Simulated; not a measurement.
## The substitutional impurity B_Mg in MgF2 (P4_2/mnm) at charge −1

How does the lattice of MgF2 (P4_2/mnm) respond to B_Mg at charge −1, and which states lie at the filling edge? The model is a cell of 72 host atoms with 1 Mg taken out and 1 B put in.

Calculated with an electronic-structure code; plane-wave PAW DFT, PBEsol; relaxation and single points of a defect supercell at fixed charge in a uniform background.

### 1. Set-up

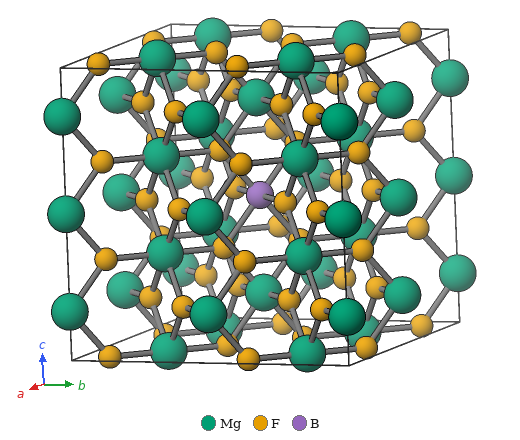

The starting structure, seen slightly off an axis (magnesium teal, fluorine orange, boron purple). Some periodic images of atoms are drawn too.

The cell holds 72 atoms: 23 Mg, 48 F and 1 B. Cell: a = 9.279 Å, b = 9.279 Å, c = 9.191 Å, α = 90.0°, β = 90.0°, γ = 90.0°. It derives from MgF2 (space group P4_2/mnm). Nearest the centre at fractional (0.500, 0.500, 0.667): B68 at 0.00 Å, F15 at 1.99 Å, F71 at 1.99 Å, F28 at 2.00 Å, F54 at 2.00 Å, F34 at 2.00 Å, F48 at 2.00 Å, Mg62 at 3.06 Å. The cell carries charge −1.

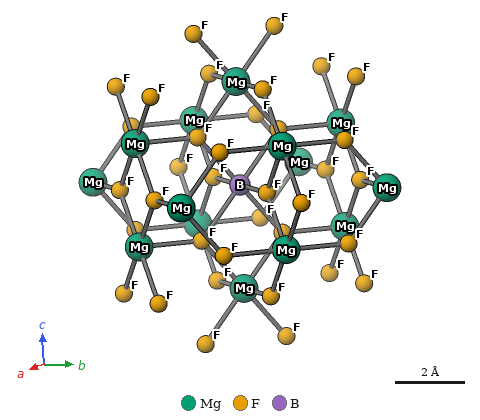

The atoms within 5 Å of the centre.

Structure file:

```xyz
72
Lattice="9.2787 0.0000 0.0000 0.0000 9.2787 0.0000 0.0000 0.0000 9.1909" Properties=species:S:1:pos:R:3 pbc="T T T"
Mg    2.3197    2.3197    1.5318
Mg    0.0000    0.0000    0.0000
F     3.2315    3.2315    0.0000
F     3.7276    0.9118    1.5318
F     1.4079    1.4079    0.0000
F     0.9118    3.7276    1.5318
Mg    2.3197    2.3197    4.5955
Mg    0.0000    0.0000    3.0636
F     3.2315    3.2315    3.0636
F     3.7276    0.9118    4.5955
F     1.4079    1.4079    3.0636
F     0.9118    3.7276    4.5955
Mg    2.3197    2.3197    7.6591
Mg    0.0000    0.0000    6.1273
F     3.2315    3.2315    6.1273
F     3.7276    0.9118    7.6591
F     1.4079    1.4079    6.1273
F     0.9118    3.7276    7.6591
Mg    2.3197    6.9591    1.5318
Mg    0.0000    4.6394    0.0000
F     3.2315    7.8709    0.0000
F     3.7276    5.5512    1.5318
F     1.4079    6.0472    0.0000
F     0.9118    8.3669    1.5318
Mg    2.3197    6.9591    4.5955
Mg    0.0000    4.6394    3.0636
F     3.2315    7.8709    3.0636
F     3.7276    5.5512    4.5955
F     1.4079    6.0472    3.0636
F     0.9118    8.3669    4.5955
Mg    2.3197    6.9591    7.6591
Mg    0.0000    4.6394    6.1273
F     3.2315    7.8709    6.1273
F     3.7276    5.5512    7.6591
F     1.4079    6.0472    6.1273
F     0.9118    8.3669    7.6591
Mg    6.9591    2.3197    1.5318
Mg    4.6394    0.0000    0.0000
F     7.8709    3.2315    0.0000
F     8.3669    0.9118    1.5318
F     6.0472    1.4079    0.0000
F     5.5512    3.7276    1.5318
Mg    6.9591    2.3197    4.5955
Mg    4.6394    0.0000    3.0636
F     7.8709    3.2315    3.0636
F     8.3669    0.9118    4.5955
F     6.0472    1.4079    3.0636
F     5.5512    3.7276    4.5955
Mg    6.9591    2.3197    7.6591
Mg    4.6394    0.0000    6.1273
F     7.8709    3.2315    6.1273
F     8.3669    0.9118    7.6591
F     6.0472    1.4079    6.1273
F     5.5512    3.7276    7.6591
Mg    6.9591    6.9591    1.5318
Mg    4.6394    4.6394    0.0000
F     7.8709    7.8709    0.0000
F     8.3669    5.5512    1.5318
F     6.0472    6.0472    0.0000
F     5.5512    8.3669    1.5318
Mg    6.9591    6.9591    4.5955
Mg    4.6394    4.6394    3.0636
F     7.8709    7.8709    3.0636
F     8.3669    5.5512    4.5955
F     6.0472    6.0472    3.0636
F     5.5512    8.3669    4.5955
Mg    6.9591    6.9591    7.6591
B     4.6394    4.6394    6.1273
F     7.8709    7.8709    6.1273
F     8.3669    5.5512    7.6591
F     6.0472    6.0472    6.1273
F     5.5512    8.3669    7.6591
```

The host's dielectric constants go in as inputs: (2.03, 2.03, 2.06) for the electrons alone, (5.73, 5.73, 4.84) with the ions, from a response run on this crystal (DFPT, PBEsol) at that run's own cell.

The cell's shortest repeat is 9.2 Å.

### 2. Relaxing the atoms, PBEsol

Random displacements of about 0.05 Å break the site symmetry at the start, so that the relaxation can reach a distorted minimum if there is one. Forces are taken at one point at (¼, ¼, ¼). The cell holds 1 electron more than the neutral one, with a uniform background that keeps it neutral on the whole.

Input file qm1.relax/input.yaml:

```yaml
crystal:
  lattice:
    - [4.63936861, 0.0, 0.0]
    - [0.0, 4.63936861, 0.0]
    - [0.0, 0.0, 3.06364118]
  atoms:
    - { symbol: Mg, position: [0.5, 0.5, 0.5] }
    - { symbol: Mg, position: [0.0, 0.0, 0.0] }
    - { symbol: F, position: [0.69653738, 0.69653738, 0.0] }
    - { symbol: F, position: [0.80346262, 0.19653738, 0.5] }
    - { symbol: F, position: [0.30346262, 0.30346262, 0.0] }
    - { symbol: F, position: [0.19653738, 0.80346262, 0.5] }
  supercell: [2, 2, 3]
  defects: [{ substitution: { at: 67, symbol: B } }]
total_charge: -1
basis:
  ecutwfc: 420
  xc_grid: 2
hamiltonian:
  xc: pbesol
  pseudopotentials: { kind: paw, paw: { folder: soft_1 }, xc_functional: pbe }
kpoints:
  mp_grid: { grid: [1, 1, 1], shift: [0.25, 0.25, 0.25] }
scf:
  occupations: { method: fixed }
  max_iter: 100
output:
  forces: true
  charged_corrections: { epsilon: [2.03, 2.03, 2.06], static_epsilon: [5.73, 5.73, 4.84] }
relax:
  f_tol: 0.02
  max_steps: 80
  random_displacement: { amplitude: 0.05, seed: 4196 }
checkpoint:
  write: "../qm1.relax.run"
  compress: false
  write_wavefunctions: true
  write_every: 100000
```

Run with:

```bash
$ dft run input.yaml --threads 4 --pin off --max-ram 7536MiB --backend cpu --events-out ev --progress --plain --runs-dir out
```

Numbers of over 12 decimals in the logs are rounded to 6 here.

The log of the run:

```text
[... repeated set-up lines and file paths are left out, and long positions are rounded to six places ...]
Engine: dft, aarch64-unknown-linux-gnu
Pseudopotentials: kind: paw
Pseudopotential: Mg, paw, valence charge 10, recommended cutoff 420 eV (normal), soft_1/Mg.paw
Pseudopotential: F, paw, valence charge 7, recommended cutoff 420 eV (normal), soft_1/F.paw
Pseudopotential: B, paw, valence charge 3, recommended cutoff 420 eV (normal), soft_1/B.paw
Functional definition: PBEsol
  exchange = pbesol_x
  correlation = pbesol_c
Crystal: 72 atoms, lattice volume = 791.292 Å³
Basis set: ecut = 420 eV, 15483 PW (Γ), exchange–correlation on 128×128×128 points (8 copies of the dense FFT grid, shifted against one another)
Bands: 357, of which v1, the nominal top of the filled ones, is band 285 counted from 1 (284 counted from 0)
Symmetry: 1 space group operations
k-points: 1
Non-local potential: Mg, projectors of the file, l = 0: 3, l = 1: 2, l = 2: 1
Non-local potential: F, projectors of the file, l = 0: 2, l = 1: 2, l = 2: 1
Non-local potential: B, projectors of the file, l = 0: 2, l = 1: 2, l = 2: 1
PAW form: soft (Blöchl's): semilocal exchange-correlation on the pseudo side does not see the compensation charge
PAW frozen core: Mg, regenerated for the run's functional, and the local potential with it (the file was generated under x = pbe(κ = 0.804, μ = 0.219515), c = pbe(β = 0.066725))
PAW frozen core: F, regenerated for the run's functional, and the local potential with it (the file was generated under x = pbe(κ = 0.804, μ = 0.219515), c = pbe(β = 0.066725))
PAW frozen core: B, regenerated for the run's functional, and the local potential with it (the file was generated under x = pbe(κ = 0.804, μ = 0.219515), c = pbe(β = 0.066725))
PAW one-centre angular grid: Mg, 110 points (default); XC on 64 Gauss nodes
PAW one-centre angular grid: F, 110 points (default); XC on 64 Gauss nodes
PAW one-centre angular grid: B, 110 points (default); XC on 64 Gauss nodes
Initial density: superposition of atomic densities (chi_scale 0.1, normalization cell, long waves kept (reshape's long-wave potential 0.47 eV rms))
Initial wavefunctions: pseudopotential atomic-orbital guess
Functional: x = pbesol(κ = 0.804, μ = 0.123457), c = pbesol(β = 0.046)
SCF iter   1: F=—  HF=-82679.225084 eV  |F-HF|=—  |Δ(HF+E_count)|=         —  Δρ=1.17e-1  dr2=8.28e1  ethr=3.10e-3  ⟨swp⟩=5.0  Hψ=1057  notcnv=0  defer=69
preconditioner: auto → Resta (q_TF=auto, 2.583 Å⁻¹)  ε∞=3.7  [insulator: Δε(μ)=0.904 eV  Ē_g=13.592 eV  n_scr=250 (ndim 8)  ℏωp=22.5 eV  f_vac=0.005  ε∞_Penn≈3.7]
SCF iter   2: F=—  HF=-82657.273968 eV  |F-HF|=—  |Δ(HF+E_count)|=    2.20e1  Δρ=4.86e-2  dr2=1.64e1  ethr=3.10e-3  ⟨swp⟩=3.0  Hψ=649  notcnv=0  defer=69
SCF iter   3: F=—  HF=-82654.412435 eV  |F-HF|=—  |Δ(HF+E_count)|=    2.86e0  Δρ=2.22e-2  dr2=4.40e0  ethr=2.87e-3  ⟨swp⟩=2.0  Hψ=396  notcnv=0  defer=68
SCF iter   4: F=—  HF=-82653.459384 eV  |F-HF|=—  |Δ(HF+E_count)|=   9.53e-1  Δρ=9.85e-3  dr2=5.54e-1  ethr=7.71e-4  ⟨swp⟩=2.0  Hψ=580  notcnv=0  defer=68
SCF iter   5: F=—  HF=-82653.344164 eV  |F-HF|=—  |Δ(HF+E_count)|=   1.15e-1  Δρ=3.31e-3  dr2=6.65e-2  ethr=9.71e-5  ⟨swp⟩=3.0  Hψ=444  notcnv=0  defer=70
SCF iter   6: F=—  HF=-82653.351713 eV  |F-HF|=—  |Δ(HF+E_count)|=   7.55e-3  Δρ=1.18e-3  dr2=8.63e-3  ethr=1.17e-5  ⟨swp⟩=2.0  Hψ=533  notcnv=0  defer=70
SCF iter   7: F=—  HF=-82653.356625 eV  |F-HF|=—  |Δ(HF+E_count)|=   4.91e-3  Δρ=3.51e-4  dr2=9.54e-4  ethr=1.51e-6  ⟨swp⟩=2.0  Hψ=479  notcnv=0  defer=70
SCF iter   8: F=—  HF=-82653.357360 eV  |F-HF|=—  |Δ(HF+E_count)|=   7.35e-4  Δρ=9.85e-5  dr2=5.88e-5  ethr=1.67e-7  ⟨swp⟩=2.0  Hψ=490  notcnv=0  defer=70
SCF iter   9: F=—  HF=-82653.357432 eV  |F-HF|=—  |Δ(HF+E_count)|=   7.22e-5  Δρ=7.91e-5  dr2=2.86e-5  ethr=1.75e-9  ⟨swp⟩=4.0  Hψ=1124  notcnv=0
SCF iter  10: F=-82653.357428 eV  HF=-82653.357428 eV  |F-HF|=7.70e-7  |Δ(HF+E_count)|=   4.43e-6  Δρ=2.10e-5  dr2=2.49e-6  ethr=1.75e-9  ⟨swp⟩=2.0  Hψ=1038  notcnv=0
SCF 1 converged in 10 iterations: F = -82653.357428 eV  dr2 = 2.49e-6
  greatest PAW one-centre occupation: 1.000 electrons in one spin orbital (limit 2), on the Mg atom at site 55 (counted from 0), in its partial waves of l = 0
relax step   1: F+E_penalty+E_count = -82653.35742837 eV  Δ(F+E_penalty+E_count) = +0.000e0 eV  max|allowed force component| = 1.264e0 eV/Å  Δτ_max = 0.0000 Å  (10 SCF iters, dr2 threshold 1.00e-5 eV, accepted)
[... the SCF cycles and remarks between the steps are left out from here to the last step ...]
relax step   2: F+E_penalty+E_count = -82654.45215915 eV  Δ(F+E_penalty+E_count) = -1.095e0 eV  max|allowed force component| = 9.523e-1 eV/Å  Δτ_max = 0.0908 Å  (5 SCF iters, dr2 threshold 9.99e-5 eV, accepted)
relax step   3: F+E_penalty+E_count = -82655.27607957 eV  Δ(F+E_penalty+E_count) = -8.239e-1 eV  max|allowed force component| = 2.252e-1 eV/Å  Δτ_max = 0.2000 Å  (6 SCF iters, dr2 threshold 5.67e-5 eV, accepted)
relax step   4: F+E_penalty+E_count = -82655.34784599 eV  Δ(F+E_penalty+E_count) = -7.177e-2 eV  max|allowed force component| = 1.085e-1 eV/Å  Δτ_max = 0.1664 Å  (7 SCF iters, dr2 threshold 3.17e-6 eV, accepted)
relax step   5: F+E_penalty+E_count = -82655.35680164 eV  Δ(F+E_penalty+E_count) = -8.956e-3 eV  max|allowed force component| = 3.002e-2 eV/Å  Δτ_max = 0.0154 Å  (6 SCF iters, dr2 threshold 7.36e-7 eV, accepted)
SCF iter   1: F=—  HF=-82655.356287 eV  |F-HF|=—  |Δ(HF+E_count)|=         —  Δρ=4.99e-4  dr2=9.48e-4  ethr=1.07e-6  ⟨swp⟩=4.0  Hψ=741  notcnv=0  defer=70
SCF iter   2: F=—  HF=-82655.356158 eV  |F-HF|=—  |Δ(HF+E_count)|=   1.29e-4  Δρ=2.58e-4  dr2=2.42e-4  ethr=1.66e-7  ⟨swp⟩=2.0  Hψ=610  notcnv=0  defer=65
SCF iter   3: F=—  HF=-82655.356119 eV  |F-HF|=—  |Δ(HF+E_count)|=   3.84e-5  Δρ=1.03e-4  dr2=5.32e-5  ethr=4.24e-8  ⟨swp⟩=2.0  Hψ=551  notcnv=0  defer=65
SCF iter   4: F=—  HF=-82655.357748 eV  |F-HF|=—  |Δ(HF+E_count)|=   1.63e-3  Δρ=1.50e-5  dr2=8.04e-7  ethr=9.33e-9  ⟨swp⟩=2.0  Hψ=523  notcnv=0  defer=65
SCF iter   5: F=-82655.357749 eV  HF=-82655.357749 eV  |F-HF|=1.46e-8  |Δ(HF+E_count)|=   5.99e-7  Δρ=3.78e-6  dr2=6.52e-8  ethr=1.75e-11  ⟨swp⟩=4.0  Hψ=1204  notcnv=0
SCF 6 converged in 5 iterations: F = -82655.357749 eV  dr2 = 6.52e-8
relax step   6: F+E_penalty+E_count = -82655.35774876 eV  Δ(F+E_penalty+E_count) = -9.471e-4 eV  max|allowed force component| = 1.711e-2 eV/Å  Δτ_max = 0.0075 Å  (5 SCF iters, accepted)
NSCF: frozen V_eff on 1 k-points
the band table was solved once a step of the walk had ended and its energy, with any forces and stress, was formed, with the checks that follow a solve (1501 applications of the Hamiltonian). They found nothing against the state; [...]
SCF converged after 5 iterations
Free energy (F): -82655.357749 eV
Harris-Foulkes:  -82655.357749 eV  (|F-HF|=1.46e-8)
Internal energy: -82655.357749 eV  (E = F + TS)
E sigma→0 (E₀):  -82655.357749 eV
Fermi energy:    5.775236 eV
--- Per-component energies (eV) ---
  E_band       = -9599.485954
  E_kinetic    = 11218.926202
  E_local      = -65679.362651  (includes V_loc(G=0)·N_el)
  E_nonlocal   = 8711.680673
  E_hartree    = 23094.581101
  E_xc         = -4317.030975
  E_vxc        = -5572.480913  (∫ρ·V_xc dr)
  E_paw        = -16257.925142  (= ΣΔE_a)
  E_vpaw       = -4467.441605  (= ΣTr[D̂ρ^β])
  E_aug_tail   = 0.029654  (compensation charges beyond the density's cutoff)
  E_ewald      = -39429.662403
  E_core_change = 3.405792  (= ΣΔE_core)
  E_smearing   = -0.000000  (= −TS)
  E_closure    = -0.000000  (closes the sum)
  E_deformation_potential = -12.697122  (in the stress; not in F)
  Σ components = -82655.357749   (vs F -82655.357749, Δ=0.00e0)
--- Forces (eV/Å), atoms counted from 1 ---
  atom   1  Mg     0.00277249     0.00451401     0.00037309
  atom   2  Mg    -0.00269787     0.00376561     0.00399095
  [... 12 atoms left out ...]
  atom  15  F     -0.00608384    -0.00239044     0.00054528
  [... 12 atoms left out ...]
  atom  28  F     -0.00225661     0.00412293    -0.00349695
  [... 5 atoms left out ...]
  atom  34  F     -0.00411194     0.00351758     0.00169231
  atom  35  F     -0.00344406     0.00160890     0.00060686
  [... 12 atoms left out ...]
  atom  48  F     -0.00184557     0.00361633    -0.00329048
  [... 5 atoms left out ...]
  atom  54  F     -0.00080874     0.00445527     0.00152165
  [... 1 atom left out ...]
  atom  56  Mg    -0.00654117     0.00275749    -0.00730886
  [... 5 atoms left out ...]
  atom  62  Mg    -0.00139990     0.00215742     0.00653444
  [... 5 atoms left out ...]
  atom  68  B      0.01263496    -0.00658695    -0.00181130
  [... 2 atoms left out ...]
  atom  71  F     -0.00134509     0.00050600     0.00073097
  [... 1 atom left out ...]
  max |Σ_I F_I| component: 3.34e-5 eV/Å
--- Charged-cell corrections in eV (Makov–Payne, q = -1.000 e, ε = [5.730, 5.730, 4.840]) ---
  F (periodic)     = -82655.357749  (uncorrected; the corrections below are reported, never added to it)
  E_corr1          = +0.406973  (monopole, q²α_M/2ε̄L, of the cell on which ε is isotropic)
  F Makov-Payne    = -82654.950776  (F + E_corr1; no measured alignment; for a localised charge, not one spread in a band: unchecked)
  no potential alignment in this run, which stands beside a crystal: run the host's input off dft write-host-input, and read the two finished runs by dft place-levels (neither reads a slab, a wire or a sheet, whose cell leaves a vacuum)
--- Band table (eV) ---
  k-point 0: bands = ["-68.5106", "-68.5094", "-68.5031", "-68.5026", [... 349 left out ...] "17.6059", "17.6787", "17.7325", "17.7748"]
--- Relaxed structure (6 steps of the walk, 6 accepted, 0 SCFs on fresh bases) ---
  F+E_penalty+E_count = -82655.35774876 eV   max|allowed force component| = 1.711e-2 eV/Å
  atoms:
    - { symbol: Mg, position: [0.250480, 0.249833, 0.166428] }
    - { symbol: Mg, position: [0.000404, -0.000343, 6.558831491785921e-5] }
    [... 12 atoms left out ...]
    - { symbol: F, position: [0.339338, 0.338694, 0.666481] }
    [... 12 atoms left out ...]
    - { symbol: F, position: [0.394053, 0.606793, 0.478092] }
    [... 5 atoms left out ...]
    - { symbol: F, position: [0.394252, 0.606521, 0.854510] }
    - { symbol: F, position: [0.149550, 0.653760, 0.666288] }
    [... 12 atoms left out ...]
    - { symbol: F, position: [0.606975, 0.393661, 0.478554] }
    [... 5 atoms left out ...]
    - { symbol: F, position: [0.606575, 0.393655, 0.853996] }
    [... 1 atom left out ...]
    - { symbol: Mg, position: [0.500477, 0.499608, -0.001162] }
    [... 5 atoms left out ...]
    - { symbol: Mg, position: [0.500379, 0.499615, 0.334314] }
    [... 5 atoms left out ...]
    - { symbol: B, position: [0.499867, 0.501792, 0.666945] }
    [... 2 atoms left out ...]
    - { symbol: F, position: [0.660888, 0.660307, 0.666545] }
    [... 1 atom left out ...]
```

The job ended after 81 s (4 threads of Arm Neoverse V1, shared host; peak memory 1.8 GiB; 5 min of CPU time).

The steps of the relaxation:

| step | energy less that of the first step (eV) | largest force component (eV/Å) |
| --- | --- | --- |
| 1 | 0.0000 | 1.2641 |
| 2 | -1.0947 | 0.9523 |
| 3 | -1.9187 | 0.2252 |
| 4 | -1.9904 | 0.1085 |
| 5 | -1.9994 | 0.0300 |
| 6 | -2.0003 | 0.0171 |

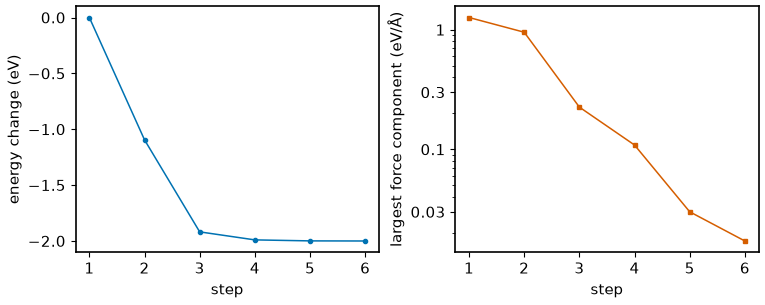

Energy and largest force along the relaxation.

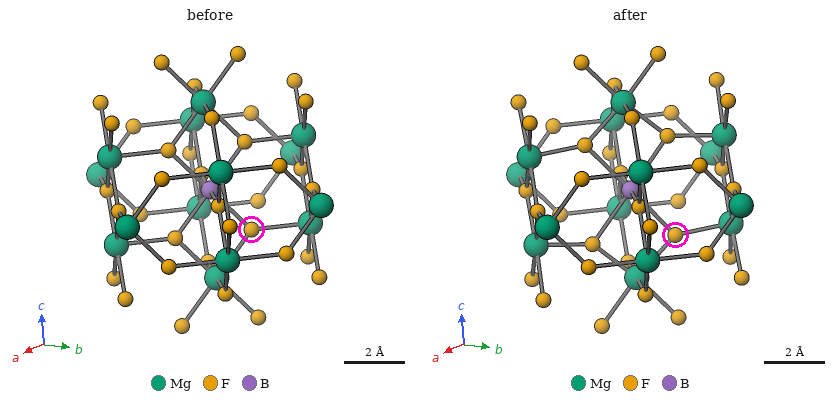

Before and after: the atoms that start within 5 Å of the centre. F28, which moves most, is ringed if it is among them.

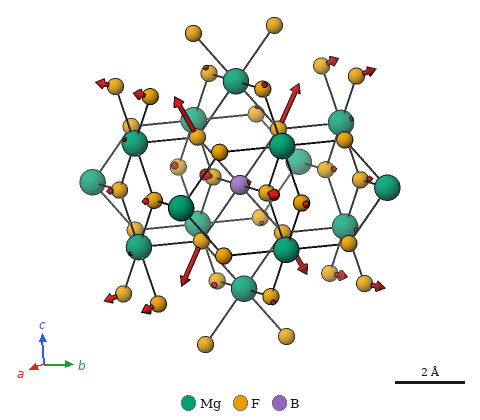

Displacements in the relaxation from the typed sites near the centre, exaggerated, the mean shift taken out; the longest in the cell stands for 0.23 Å.

The atoms that moved most (Å, from the sites as typed, ahead of the random displacement, the mean shift of all atoms taken out):

| atom | dx | dy | dz | length |
| --- | --- | --- | --- | --- |
| F28 | -0.074 | 0.081 | -0.199 | 0.227 |
| F34 | -0.072 | 0.078 | 0.197 | 0.224 |
| F48 | 0.078 | -0.073 | -0.195 | 0.222 |
| F54 | 0.074 | -0.073 | 0.193 | 0.219 |
| F15 | -0.086 | -0.087 | 0.001 | 0.122 |
| F71 | 0.082 | 0.082 | 0.001 | 0.116 |
| F27 | -0.045 | 0.062 | -0.023 | 0.080 |
| F29 | -0.060 | 0.044 | -0.021 | 0.078 |

The largest force component ends at 0.0171 eV/Å, within the tolerance of 0.02 eV/Å. The energy fell by 2.00 eV, counted from the randomly displaced start.

Neighbours of B68 at the end:

| atom | distance (Å) |
| --- | --- |
| F71 | 2.097 |
| F15 | 2.123 |
| F34 | 2.208 |
| F28 | 2.219 |
| F54 | 2.223 |
| F48 | 2.234 |
| Mg56 | 3.050 |
| Mg62 | 3.057 |

[end of part 1 of 2]

[Logs are printed without paths, hosts, clocks, repeated set-up lines and the standing remarks that a program may print on its own settings, such as how far it seeks lower states.]

[Hosts, paths, dates, database ids (printed as entryN), source tags and the programs' standing remarks are cut or masked in the printed files.]

[A defect's name tells the site on which it was built; relaxed atoms can leave that site.]

[For some hosts the program warned that the k-mesh of the response run may be too coarse for force constants and the static dielectric constant; such warnings are not shown here.]
